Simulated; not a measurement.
**BH₂ (doublet): trial inputs and their diagnosis at angle H2–B1–H3 = 107.4°**

3 inputs are run for BH₂ (doublet) as typed; the log has to tell whether the result can be used and what must change.

Program: an electronic-structure code, Gaussian basis. Level of theory: the settings change from run to run. These are calculated values, not measurements.

13 further runs of the same task are left out: 1 for a mislabelled method, 8 that didn't finish, 4 set aside as unsound or not needed.

### 1 The geometry

The geometry derives from a PBE0/def2-TZVP stationary point (not a proven minimum). One angle is set to the value named; bond lengths are kept.

3 atoms, charge 0, spin multiplicity 2.

Atoms are counted from 1 here; the program's logs count them from 0.

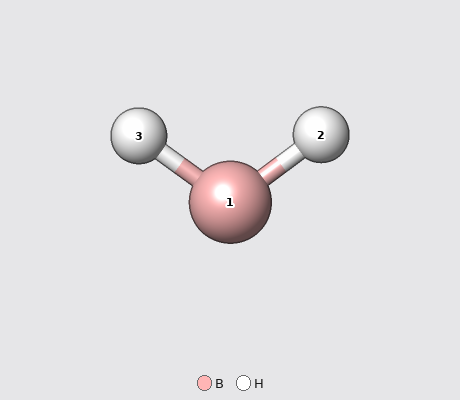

The structure; boron pink, hydrogen white; atoms are numbered from 1 in the order of the file.

### 2 Attempt 1

Input file in.yaml:

```yaml
crystal:
  periodic: [false, false, false]
  atoms:
    - {symbol: B, position_ang: [0.000000, -0.110836, 0.000000]}
    - {symbol: H, position_ang: [0.000000, 0.594406, -0.960071]}
    - {symbol: H, position_ang: [0.000000, 0.594406, 0.960071]}
basis:
  gaussian: {orbitals: aug-cc-pVDZ}
magnetization: {spin_polarized: false, initial_magnetization: 1}
correlation: {method: sc_nevpt2, electrons: outside_noble_gas, active_space: {window: {electrons: 1, orbitals: 8}}}
output: {forces: true}
```

Command:

```bash
> dft run in.yaml --threads 1 --pin off --events-out ev --progress --plain --max-ram 2393MiB
```

The program printed:

```text
Functional definition: HF
  name "HF"
  cite "Fock, Z. Phys. 61, 126 (1930) doi:10.1007/BF01340294"
  parent pbe
  exchange = exact_x
  correlation = 0
396 factors; integrals over basis functions are off by at most 6.8e-4 eV
mean field evaluation 1: about -699.8097 eV, gradient 8.5e0 eV
mean field evaluation 2: about -699.8087 eV, gradient 8.4e0 eV
mean field evaluation 4: about -700.5605 eV, gradient 4.8e-1 eV
mean field evaluation 8: about -700.5647 eV, gradient 1.0e-3 eV
mean field -700.56471962 eV, -25.7452785861 hartree, gradient 1.8e-6 eV, S^2 0.750000; 0 other end points of the search recorded, 0 dependent functions left out
reference -700.56471962 eV, -25.7452785861 hartree; 4, 3 occupied and 37, 38 virtual orbitals, 396 factors
state -700.56471962 eV, -25.7452785861 hartree
state -700.56471962 eV, -25.7452785861 hartree; corrected -702.46922744 eV, -25.8152679577 hartree
WARN: 7 active orbitals are nearly empty or full. The corrections depend on them more than the energy does, and are more stable in an active space without them
the calculation of the forces begins
Error: an active orbital is full or empty, and SC-NEVPT2 has no forces then: leave it out of the active space
```

It took 0.39 s on 1 thread of Arm Neoverse V1, shared host.

Diagnosis: The run stopped with an error. It says: «an active orbital is full or empty, and SC-NEVPT2 has no forces then: leave it out of the active space». Cure: drop the forces, or choose an active space whose orbitals are all partly filled.

### 3 Attempt 2

Input file in.yaml:

```yaml
crystal:
  periodic: [false, false, false]
  atoms:
    - {symbol: B, position_ang: [0.000000, -0.110836, 0.000000]}
    - {symbol: H, position_ang: [0.000000, 0.594406, -0.960071]}
    - {symbol: H, position_ang: [0.000000, 0.594406, 0.960071]}
basis:
  gaussian: {orbitals: aug-cc-pVDZ}
magnetization: {spin_polarized: false, initial_magnetization: 1}
correlation: {method: fic_mrcisd_q, electrons: all}
scf: {lower_state_search: off}
output: {forces: true}
```

Launched as before.

The program printed:

```text
Error: this correlation method needs an active space: name one as the reference
```

Run time: 0.03 s. Hardware: 1 thread of Arm Neoverse V1, shared host.

Diagnosis: The run was refused. This method needs an active space and has none. To mend it, add an active_space block.

### 4 Attempt 3

Input file in.yaml:

```yaml
crystal:
  periodic: [false, false, false]
  atoms:
    - {symbol: B, position_ang: [0.000000, -0.110836, 0.000000]}
    - {symbol: H, position_ang: [0.000000, 0.594406, -0.960071]}
    - {symbol: H, position_ang: [0.000000, 0.594406, 0.960071]}
basis:
  gaussian: {orbitals: aug-cc-pVDZ}
magnetization: {spin_polarized: false, initial_magnetization: 1}
hamiltonian: {xc: pbe}
correlation: {method: sc_nevpt2, electrons: outside_noble_gas, active_space: {window: {electrons: 3, orbitals: 3}}}
```

Launched as before.

The program printed:

```text
Error: invalid value for `correlation.active_space`: it starts from restricted Hartree–Fock orbitals; set hamiltonian.xc: hf without magnetization.spin_polarized
```

It took 0.03 s on 1 thread of Arm Neoverse V1, shared host.

What is wrong: The run was refused. An active space is asked on a functional's orbitals. Cure: start from Hartree-Fock.

### 5 How the runs ended

```csv
attempt,level,ended,cause,time
1,"NEVPT2(1,8)/aug-cc-pVDZ",stopped by an error,"an active orbital is full or empty, and SC-NEVPT2 has no forces then: leave it out of the active space",0.39 s
2,'fic_mrcisd_q'/aug-cc-pVDZ,refused,this method needs an active space and has none,0.03 s
3,"NEVPT2(3,3)/aug-cc-pVDZ",refused,an active space is asked on a functional's orbitals,0.03 s
```

1 stopped by an error, 2 refused.
